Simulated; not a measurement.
# Counting the atoms in a cell of CaSi

CaSi, orthorhombic, space group Cmcm (No. 63); a = 4.546 Å, b = 10.691 Å and c = 3.902 Å. The picture shows the structure after relaxing cell and atoms with r²SCAN.

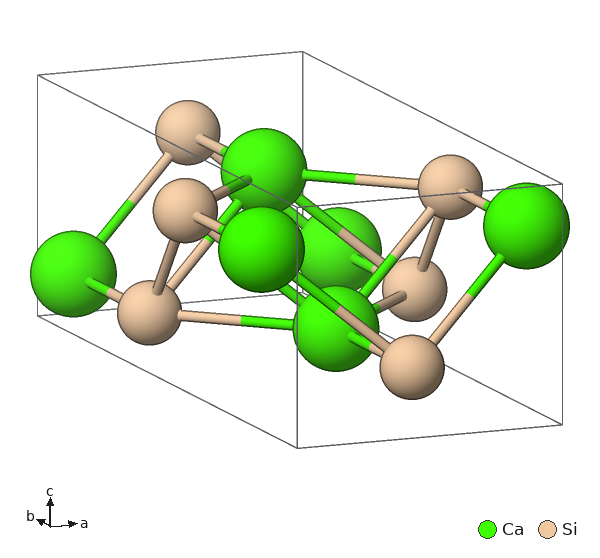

The picture shows more atoms than one cell owns: a corner is shared by eight cells, an edge by four and a face by two. That gives:

| element | place | drawn | share of each | atoms |
| --- | --- | --- | --- | --- |
| Ca | on a face | 4 | 1/2 | 2 |
| Ca | inside | 2 | 1 | 2 |
| Si | on a face | 4 | 1/2 | 2 |
| Si | inside | 2 | 1 | 2 |

So the cell holds 4 Ca and 4 Si, which is four formula units of CaSi.

Its volume is 189.62 Å³ and the atoms in it weigh 272.65 u, so the density is 272.65 × 1.6605 / 189.62 = 2.39 g/cm³.

Run time: 24 s on 4 threads of Arm Neoverse V2, shared host (cell relaxation, r2SCAN, CaSi, 4 atoms, k-mesh 9×9×10, cutoff 500 eV).
